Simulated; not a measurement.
# Eu2Pd6B: geometry relaxation (part 1 of 3)

Eu2Pd6B (P4/mmm, 9 atoms in the cell), computed with DFT r2SCAN, scalar-relativistic, plane waves, PAW, spin-polarised.

The structure derives from a Materials Project entry. Figures and captions count atoms from 1; the log counts them from 0 in places.

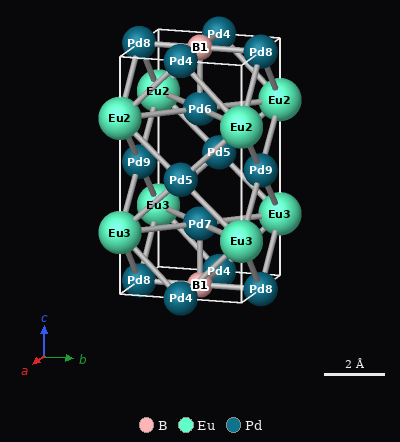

The input geometry (ball-and-stick view of the cell of the calculation, seen slightly off an axis; atoms are numbered from 1 in the order of the input). An atom can appear more than once, as a periodic image.

## Input file
```yaml
crystal:
  lattice:
    - [4.31904062, 0.0, 0.0]
    - [0.0, 4.31904062, 0.0]
    - [0.0, 0.0, 8.25887436]
  atoms:
    - { symbol: B, position: [0.5, 0.5, 0.0] }
    - { symbol: Eu, position: [0.0, 0.0, 0.74044887], spin: 7.31 }
    - { symbol: Eu, position: [0.0, 0.0, 0.25955113], spin: 7.31 }
    - { symbol: Pd, position: [0.0, 0.5, 0.0] }
    - { symbol: Pd, position: [0.0, 0.5, 0.5] }
    - { symbol: Pd, position: [0.5, 0.5, 0.74202345] }
    - { symbol: Pd, position: [0.5, 0.5, 0.25797655] }
    - { symbol: Pd, position: [0.5, 0.0, 0.0] }
    - { symbol: Pd, position: [0.5, 0.0, 0.5] }
basis:
  ecutwfc: 500
kpoints:
  mp_grid: { grid: [8, 8, 4] }
hamiltonian:
  xc: r2scan
scf:
  occupations: { method: gaussian, width: 0.05 }
  lower_state_search: "off"
output:
  forces: true
  stress: true
  eigenvalues: true
  populations: true
  hubbard: { sites: [{ species: Eu, l: f }] }
magnetization:
  spin_polarized: true
relax:
  adjacent_minimum: "off"
  f_tol: 0.005
  max_steps: 80
  cell: { stress_tol: 0.05 }
```

Machine: 8 threads of Arm Neoverse V1, 24 GiB of memory available, shared host.

Launch command:
```bash
dft run input.yaml --threads 8 --pin off --max-ram 14336MiB --backend cpu --events-out ev --progress --plain --runs-dir out
```

## What the program printed
```
Eu: projections on atomic orbitals take those of the free atom [Kr 4d10] 4f7 5s2 5p6 5d0 6s2, of charge +0.00 (hamiltonian.pseudopotentials.projection_atoms); the dataset's partial waves leave at most 1.0e-3 of an orbital's norm unspanned inside its sphere
Engine: dft, aarch64-unknown-linux-gnu
Pseudopotentials: kind: paw
Pseudopotential: B, paw, valence charge 3, recommended cutoff 500 eV (meta_gga), B.paw
Pseudopotential: Eu, paw, valence charge 17, recommended cutoff 500 eV (meta_gga), Eu.paw
Pseudopotential: Pd, paw, valence charge 18, recommended cutoff 500 eV (meta_gga), Pd.paw
Functional definition: r2SCAN
  parameter k0 = 0.174
  parameter k1 = 0.065
  parameter a1 = 4.9479
  exchange = r2scan_x(k0 = k0, k1 = k1, a1 = a1)
  correlation = r2scan_c
Crystal: 9 atoms, lattice volume = 154.062 Å³
Basis set: ecut = 500 eV, 3847 PW (Γ), exchange–correlation on 128×128×256 points (64 copies of the dense FFT grid, shifted against one another)
Bands: 96, of which v1, the nominal top of the filled ones, is band 73 counted from 1 (72 counted from 0)
Symmetry: 16 space group operations
Space group: P4/mmm (ITA 123), of the structure as read, at distance tolerance 5.4e-5 Å
Magnetic group: BNS 123.339 (UNI 999), of the structure as read, at distance tolerance 5.4e-5 Å
k-points: 45 of 256
Non-local potential: B, projectors of the file, l = 0: 2, l = 1: 2, l = 2: 1
Non-local potential: Eu, projectors of the file, l = 0: 3, l = 1: 2, l = 2: 2, l = 3: 3
Non-local potential: Pd, projectors of the file, l = 0: 2, l = 1: 2, l = 2: 2, l = 3: 1
PAW form: soft (Blöchl's): semilocal exchange-correlation on the pseudo side does not see the compensation charge
PAW frozen core: B, regenerated for the run's functional (the file was generated under x = pbe(κ = 0.804, μ = 0.2195149727645171), c = pbe(β = 0.06672455060314922))
PAW frozen core: Eu, regenerated for the run's functional (the file was generated under x = pbe(κ = 0.804, μ = 0.2195149727645171), c = pbe(β = 0.06672455060314922))
PAW frozen core: Pd, regenerated for the run's functional (the file was generated under x = pbe(κ = 0.804, μ = 0.2195149727645171), c = pbe(β = 0.06672455060314922))
PAW one-centre angular grid: B, 302 points (default); XC on 160 Gauss nodes
PAW one-centre angular grid: Eu, 2702 points (default); XC on 160 Gauss nodes
PAW one-centre angular grid: Pd, 590 points (default); XC on 160 Gauss nodes
Initial density: superposition of atomic densities (chi_scale 0.1, normalization cell)
Starting moments: Σ|m| = 14.62 μB on 2 of 9 sites
Initial wavefunctions: pseudopotential atomic-orbital guess
Functional: x = r2scan, c = r2scan; τ floored in thin density (d = 2e-4 eV/Å³)
SCF iter   1: F=-59541.733808 eV  HF=-59644.438729 eV  |F-HF|=1.03e2  |Δ(HF+E_count)|=         —  Δρ=2.54e-1 (↑2.54e-1 ↓1.74e-1)  dr2=1.21e2  dr2_τ=1.40e0  dr2_m=4.87e1  M=14.278 μB ∫|m|=15.649 μB  β_m=1.00  ethr=3.10e-3  ⟨swp⟩=6.0  Hψ=30714  notcnv=0  defer=73
preconditioner: auto → Kerker (q_TF=auto, 2.701 Å⁻¹)  [metal: Δε(μ)=0.003 eV  Ē_g=7.903 eV  σ=0.050 eV  W_gap=0.03  n_scr=46 (ndim 8)  ℏωp=28.9 eV  f_vac=0.000  D(μ)=7.19/eV (n_scr^D=54)]
spin=Collinear: Kerker preconditioning applied to the charge; magnetization (m = ρ↑ − ρ↓) channel mixes plain (no charge-response kernel on spin).
SCF iter   2: F=-59632.052725 eV  HF=-59619.891148 eV  |F-HF|=1.22e1  |Δ(HF+E_count)|=    2.45e1  Δρ=4.97e-2 (↑3.95e-2 ↓4.97e-2)  dr2=6.08e0  dr2_τ=4.24e-1  dr2_m=1.82e0  M=13.536 μB ∫|m|=14.353 μB  β_m=1.00  ethr=3.10e-3  ⟨swp⟩=4.1  Hψ=20911  notcnv=0  defer=1011  κ⁻¹=1.0e0(r=1)
SCF iter   3: F=-59633.774915 eV  HF=-59622.390924 eV  |F-HF|=1.14e1  |Δ(HF+E_count)|=    2.50e0  Δρ=3.32e-2 (↑3.32e-2 ↓1.54e-2)  dr2=3.32e0  dr2_τ=2.03e-2  dr2_m=3.95e-1  M=14.006 μB ∫|m|=14.606 μB  β_m=1.00  ethr=3.10e-3  ⟨swp⟩=2.1  Hψ=12368  notcnv=0  defer=1017  κ⁻¹=3.5e-2(r=2)
SCF iter   4: F=-59636.171016 eV  HF=-59629.209050 eV  |F-HF|=6.96e0  |Δ(HF+E_count)|=    6.82e0  Δρ=1.08e-2 (↑1.08e-2 ↓1.08e-2)  dr2=6.26e-1  dr2_τ=1.56e-2  dr2_m=1.34e-2  M=13.726 μB ∫|m|=14.245 μB  β_m=0.30  ethr=2.29e-3  ⟨swp⟩=3.5  Hψ=17967  notcnv=0  defer=1023  κ⁻¹=8.6e-4(r=3)
SCF iter   5: F=-59636.560559 eV  HF=-59633.276518 eV  |F-HF|=3.28e0  |Δ(HF+E_count)|=    4.07e0  Δρ=1.70e-2 (↑1.70e-2 ↓7.16e-3)  dr2=2.57e-1  dr2_τ=1.15e-2  dr2_m=1.47e-1  M=13.483 μB ∫|m|=13.903 μB  β_m=0.30  ethr=4.32e-4  ⟨swp⟩=4.2  Hψ=16759  notcnv=0  defer=1032  κ⁻¹=1.8e-4(r=4)
SCF iter   6: F=-59636.480679 eV  HF=-59634.967252 eV  |F-HF|=1.51e0  |Δ(HF+E_count)|=    1.69e0  Δρ=1.02e-2 (↑1.02e-2 ↓6.05e-3)  dr2=3.89e-1  dr2_τ=5.19e-3  dr2_m=2.48e-2  M=13.792 μB ∫|m|=14.239 μB  β_m=1.00  ethr=1.77e-4  ⟨swp⟩=3.5  Hψ=14963  notcnv=0  defer=1037  κ⁻¹=1.7e-5(r=5)
SCF iter   7: F=-59636.972535 eV  HF=-59636.204299 eV  |F-HF|=7.68e-1  |Δ(HF+E_count)|=    1.24e0  Δρ=3.46e-3 (↑2.46e-3 ↓3.46e-3)  dr2=5.04e-2  dr2_τ=3.38e-3  dr2_m=3.76e-3  M=13.646 μB ∫|m|=14.100 μB  β_m=1.00  ethr=1.77e-4  ⟨swp⟩=3.7  Hψ=15952  notcnv=0  defer=1046  κ⁻¹=1.5e-5(r=6)
SCF iter   8: F=-59637.084302 eV  HF=-59636.756771 eV  |F-HF|=3.28e-1  |Δ(HF+E_count)|=   5.52e-1  Δρ=2.20e-3 (↑2.20e-3 ↓1.88e-3)  dr2=4.37e-3  dr2_τ=9.67e-4  dr2_m=4.91e-3  M=13.551 μB ∫|m|=13.996 μB  β_m=1.20  ethr=3.47e-5  ⟨swp⟩=3.3  Hψ=14512  notcnv=0  defer=1045
Mixer restart at iter 8: flushing history
spin-set hold released at iteration 8 (site moments contracting): the magnetisation degrees of freedom join the quasi-Newton model from the next iteration; the mixer history was flushed
SCF iter   9: F=-59637.097950 eV  HF=-59636.974122 eV  |F-HF|=1.24e-1  |Δ(HF+E_count)|=   2.17e-1  Δρ=3.17e-3 (↑3.17e-3 ↓7.27e-4)  dr2=1.33e-2  dr2_τ=4.32e-4  dr2_m=3.73e-3  M=13.507 μB ∫|m|=13.936 μB  β_m=1.20  ethr=3.01e-6  ⟨swp⟩=3.5  Hψ=14478  notcnv=0  defer=1047  κ⁻¹=1.0e0(r=1)
SCF iter  10: F=-59637.103872 eV  HF=-59636.996406 eV  |F-HF|=1.07e-1  |Δ(HF+E_count)|=   2.23e-2  Δρ=2.22e-3 (↑2.22e-3 ↓7.02e-4)  dr2=7.92e-3  dr2_τ=3.95e-4  dr2_m=1.54e-3  M=13.516 μB ∫|m|=13.945 μB  β_m=1.20  ethr=3.01e-6  ⟨swp⟩=2.1  Hψ=8990  notcnv=0  defer=1047  κ⁻¹=4.8e-2(r=2)
SCF iter  11: F=-59637.110952 eV  HF=-59637.072979 eV  |F-HF|=3.80e-2  |Δ(HF+E_count)|=   7.66e-2  Δρ=2.45e-3 (↑2.45e-3 ↓4.86e-4)  dr2=8.48e-3  dr2_τ=5.32e-5  dr2_m=2.06e-3  M=13.504 μB ∫|m|=13.926 μB  β_m=1.20  ethr=3.01e-6  ⟨swp⟩=3.0  Hψ=13101  notcnv=0  defer=1052  κ⁻¹=3.1e-2(r=3)
SCF iter  12: F=-59637.119183 eV  HF=-59637.119603 eV  |F-HF|=4.20e-4  |Δ(HF+E_count)|=   4.66e-2  Δρ=2.37e-3 (↑2.37e-3 ↓4.86e-4)  dr2=8.66e-3  dr2_τ=1.80e-5  dr2_m=1.76e-3  M=13.488 μB ∫|m|=13.893 μB  β_m=1.20  ethr=3.01e-6  ⟨swp⟩=3.0  Hψ=13654  notcnv=0  defer=1043  κ⁻¹=7.0e-3(r=4)
SCF iter  13: F=-59637.121838 eV  HF=-59637.122502 eV  |F-HF|=6.64e-4  |Δ(HF+E_count)|=   2.90e-3  Δρ=2.32e-3 (↑2.32e-3 ↓5.30e-4)  dr2=8.39e-3  dr2_τ=1.68e-5  dr2_m=1.67e-3  M=13.484 μB ∫|m|=13.885 μB  β_m=1.20  ethr=3.01e-6  ⟨swp⟩=2.0  Hψ=11465  notcnv=0  defer=1022  κ⁻¹=1.3e-4(r=5)
SCF iter  14: F=-59637.122957 eV  HF=-59637.123080 eV  |F-HF|=1.24e-4  |Δ(HF+E_count)|=   5.78e-4  Δρ=2.32e-3 (↑2.32e-3 ↓5.36e-4)  dr2=8.31e-3  dr2_τ=1.76e-5  dr2_m=1.67e-3  M=13.482 μB ∫|m|=13.882 μB  β_m=1.20  ethr=3.01e-6  ⟨swp⟩=1.4  Hψ=8055  notcnv=0  defer=1022  κ⁻¹=1.8e-5(r=6)
SCF iter  15: F=-59637.091325 eV  HF=-59637.114964 eV  |F-HF|=2.36e-2  |Δ(HF+E_count)|=   8.12e-3  Δρ=4.09e-3 (↑4.09e-3 ↓5.26e-4)  dr2=2.89e-2  dr2_τ=3.65e-5  dr2_m=5.98e-3  M=13.478 μB ∫|m|=13.883 μB  β_m=1.20  ethr=3.01e-6  ⟨swp⟩=3.9  Hψ=14355  notcnv=0  defer=1030  κ⁻¹=6.9e-6(r=7)
SCF iter  16: F=-59637.109192 eV  HF=-59637.114939 eV  |F-HF|=5.75e-3  |Δ(HF+E_count)|=   2.51e-5  Δρ=2.27e-3 (↑2.27e-3 ↓4.12e-4)  dr2=9.64e-3  dr2_τ=1.16e-5  dr2_m=1.77e-3  M=13.496 μB ∫|m|=13.903 μB  β_m=1.20  ethr=3.01e-6  ⟨swp⟩=2.7  Hψ=11811  notcnv=0  defer=1019  κ⁻¹=4.5e-6(r=8)
SCF iter  17: F=-59637.120691 eV  HF=-59637.118324 eV  |F-HF|=2.37e-3  |Δ(HF+E_count)|=   3.39e-3  Δρ=9.15e-4 (↑9.15e-4 ↓1.96e-4)  dr2=4.78e-4  dr2_τ=9.95e-6  dr2_m=2.37e-4  M=13.520 μB ∫|m|=13.924 μB  β_m=1.20  ethr=3.01e-6  ⟨swp⟩=3.0  Hψ=13568  notcnv=0  defer=1022  κ⁻¹=4.0e-6(r=8)
SCF iter  18: F=-59637.116293 eV  HF=-59637.116247 eV  |F-HF|=4.65e-5  |Δ(HF+E_count)|=   2.08e-3  Δρ=2.77e-4 (↑2.77e-4 ↓1.37e-4)  dr2=2.30e-4  dr2_τ=2.29e-6  dr2_m=2.41e-5  M=13.523 μB ∫|m|=13.929 μB  β_m=1.20  ethr=3.29e-7  ⟨swp⟩=3.2  Hψ=14889  notcnv=0  defer=1022  κ⁻¹=4.5e-6(r=8)
SCF iter  19: F=-59637.116250 eV  HF=-59637.116417 eV  |F-HF|=1.68e-4  |Δ(HF+E_count)|=   1.71e-4  Δρ=2.65e-4 (↑2.65e-4 ↓1.31e-4)  dr2=2.24e-4  dr2_τ=5.83e-7  dr2_m=3.84e-5  M=13.522 μB ∫|m|=13.928 μB  β_m=1.20  ethr=1.58e-7  ⟨swp⟩=2.1  Hψ=12031  notcnv=0  defer=1022  κ⁻¹=5.6e-6(r=8)
SCF iter  20: F=-59637.116529 eV  HF=-59637.116517 eV  |F-HF|=1.14e-5  |Δ(HF+E_count)|=   1.00e-4  Δρ=2.59e-4 (↑2.59e-4 ↓6.36e-5)  dr2=9.97e-5  dr2_τ=5.58e-7  dr2_m=1.74e-5  M=13.529 μB ∫|m|=13.935 μB  β_m=1.20  ethr=1.55e-7  ⟨swp⟩=2.6  Hψ=13202  notcnv=0  defer=1021  κ⁻¹=6.9e-6(r=8)
SCF iter  21: F=-59637.116799 eV  HF=-59637.116745 eV  |F-HF|=5.45e-5  |Δ(HF+E_count)|=   2.28e-4  Δρ=2.51e-4 (↑2.51e-4 ↓3.93e-5)  dr2=8.08e-5  dr2_τ=3.65e-7  dr2_m=2.20e-5  M=13.530 μB ∫|m|=13.936 μB  β_m=1.20  ethr=6.88e-8  ⟨swp⟩=2.1  Hψ=11546  notcnv=0  defer=1022  κ⁻¹=6.5e-6(r=8)
SCF iter  22: F=-59637.116074 eV  HF=-59637.116826 eV  |F-HF|=7.52e-4  |Δ(HF+E_count)|=   8.07e-5  Δρ=7.16e-4 (↑7.16e-4 ↓5.37e-5)  dr2=8.15e-4  dr2_τ=1.15e-6  dr2_m=1.84e-4  M=13.536 μB ∫|m|=13.943 μB  β_m=1.20  ethr=5.57e-8  ⟨swp⟩=2.6  Hψ=12809  notcnv=0  defer=1024  κ⁻¹=5.3e-5(r=8)
SCF iter  23: F=-59637.116695 eV  HF=-59637.116783 eV  |F-HF|=8.74e-5  |Δ(HF+E_count)|=   4.30e-5  Δρ=2.55e-4 (↑2.55e-4 ↓2.19e-5)  dr2=1.06e-4  dr2_τ=1.58e-7  dr2_m=2.32e-5  M=13.530 μB ∫|m|=13.937 μB  β_m=1.20  ethr=5.57e-8  ⟨swp⟩=2.1  Hψ=10688  notcnv=0  defer=1023  κ⁻¹=9.5e-5(r=8)
SCF iter  24: F=-59637.116752 eV  HF=-59637.116758 eV  |F-HF|=6.12e-6  |Δ(HF+E_count)|=   2.46e-5  Δρ=7.24e-5 (↑7.24e-5 ↓1.71e-5)  dr2=7.74e-6  dr2_τ=2.52e-8  dr2_m=1.72e-6  M=13.526 μB ∫|m|=13.933 μB  β_m=1.20  ethr=5.57e-8  ⟨swp⟩=2.0  Hψ=11054  notcnv=0  defer=1023  κ⁻¹=2.9e-5(r=8)
SCF iter  25: F=-59637.116756 eV  HF=-59637.116757 eV  |F-HF|=1.11e-6  |Δ(HF+E_count)|=   6.09e-7  Δρ=4.12e-5 (↑4.12e-5 ↓1.25e-5)  dr2=2.83e-6  dr2_τ=8.61e-9  dr2_m=4.23e-7  M=13.527 μB ∫|m|=13.933 μB  β_m=1.20  ethr=5.34e-9  ⟨swp⟩=2.0  Hψ=8783  notcnv=0  defer=1023  κ⁻¹=1.3e-4(r=8)
SCF iter  26: F=-59637.116758 eV  HF=-59637.116757 eV  |F-HF|=6.24e-7  |Δ(HF+E_count)|=   4.78e-7  Δρ=2.42e-5 (↑2.42e-5 ↓7.92e-6)  dr2=1.00e-6  dr2_τ=2.73e-9  dr2_m=1.56e-7  M=13.527 μB ∫|m|=13.933 μB  β_m=1.20  ethr=1.95e-9  ⟨swp⟩=2.0  Hψ=10616  notcnv=0  defer=1023  κ⁻¹=3.5e-5(r=8)
SCF iter  27: F=-59637.116758 eV  HF=-59637.116758 eV  |F-HF|=2.41e-7  |Δ(HF+E_count)|=   9.97e-7  Δρ=5.54e-6 (↑5.54e-6 ↓3.63e-6)  dr2=6.08e-8  dr2_τ=8.85e-10  dr2_m=7.07e-9  M=13.527 μB ∫|m|=13.933 μB  β_m=1.20  ethr=6.90e-11  ⟨swp⟩=11.0  Hψ=42416  notcnv=0  κ⁻¹=9.8e-6(r=8)
SCF iter  28: F=-59637.116758 eV  HF=-59637.116758 eV  |F-HF|=8.89e-8  |Δ(HF+E_count)|=   2.23e-7  Δρ=6.82e-6 (↑6.82e-6 ↓2.88e-6)  dr2=6.83e-8  dr2_τ=5.86e-10  dr2_m=1.09e-8  M=13.527 μB ∫|m|=13.933 μB  β_m=1.20  ethr=4.19e-11  ⟨swp⟩=3.1  Hψ=19961  notcnv=0  κ⁻¹=2.4e-6(r=8)
SCF iter  29: F=-59637.116758 eV  HF=-59637.116758 eV  |F-HF|=4.01e-8  |Δ(HF+E_count)|=   2.23e-8  Δρ=7.10e-6 (↑7.10e-6 ↓2.08e-6)  dr2=7.42e-8  dr2_τ=3.23e-10  dr2_m=1.47e-8  M=13.527 μB ∫|m|=13.933 μB  β_m=1.20  ethr=4.19e-11  ⟨swp⟩=4.3  Hψ=23691  notcnv=0  κ⁻¹=9.2e-7(r=8)
SCF iter  30: F=-59637.116758 eV  HF=-59637.116758 eV  |F-HF|=9.36e-8  |Δ(HF+E_count)|=   1.04e-7  Δρ=2.33e-6 (↑2.33e-6 ↓1.47e-6)  dr2=6.32e-9  dr2_τ=2.49e-10  dr2_m=1.68e-9  M=13.527 μB ∫|m|=13.933 μB  β_m=1.20  ethr=4.19e-11  ⟨swp⟩=4.4  Hψ=23847  notcnv=0  κ⁻¹=8.5e-7(r=8)
SCF iter  31: F=-59637.116758 eV  HF=-59637.116758 eV  |F-HF|=5.34e-8  |Δ(HF+E_count)|=   4.60e-8  Δρ=1.31e-6 (↑1.31e-6 ↓8.31e-7)  dr2=4.38e-9  dr2_τ=1.14e-10  dr2_m=2.95e-10  M=13.527 μB ∫|m|=13.933 μB  ethr=4.36e-12  ⟨swp⟩=3.0  Hψ=19493  notcnv=0
SCF 1 converged in 31 iterations: F = -59637.116758 eV  dr2 = 4.38e-9
  greatest PAW one-centre occupation: 1.003 electrons in one spin orbital (limit 2), on the Pd atom at site 8 (counted from 0), in its partial waves of l = 0
relax step   1: F+E_penalty+E_count = -59637.11675811 eV  Δ(F+E_penalty+E_count) = +0.000e0 eV  max|allowed force component| = 5.571e-2 eV/Å  Δτ_max = 0.0000 Å  P = -1.815 GPa  Ω = 154.062 Å³  (31 SCF iters, dr2 threshold 1.00e-7 eV, accepted)
Crystal: 9 atoms, lattice volume = 149.739 Å³
Basis set: ecut = 500 eV, 3789 PW (Γ), exchange–correlation on 128×128×256 points (64 copies of the dense FFT grid, shifted against one another)
Initial density: handed on by an earlier stage of this run
Starting moments: Σ|m| = 14.62 μB on 2 of 9 sites; this step starts from the density that it was given
Initial wavefunctions: those handed on with the density
iter 1 solved again at ethr=1.50e-4 eV; its pass at ethr=3.10e-3 eV (dr2=2.17e-1 eV) is discarded
```

Time and hardware: the r2SCAN cell relaxation behind this (9 atoms in its input) took 3.4 min (wall time) on 8 threads of Arm Neoverse V1. The machine was shared with other jobs. The program was a development build.
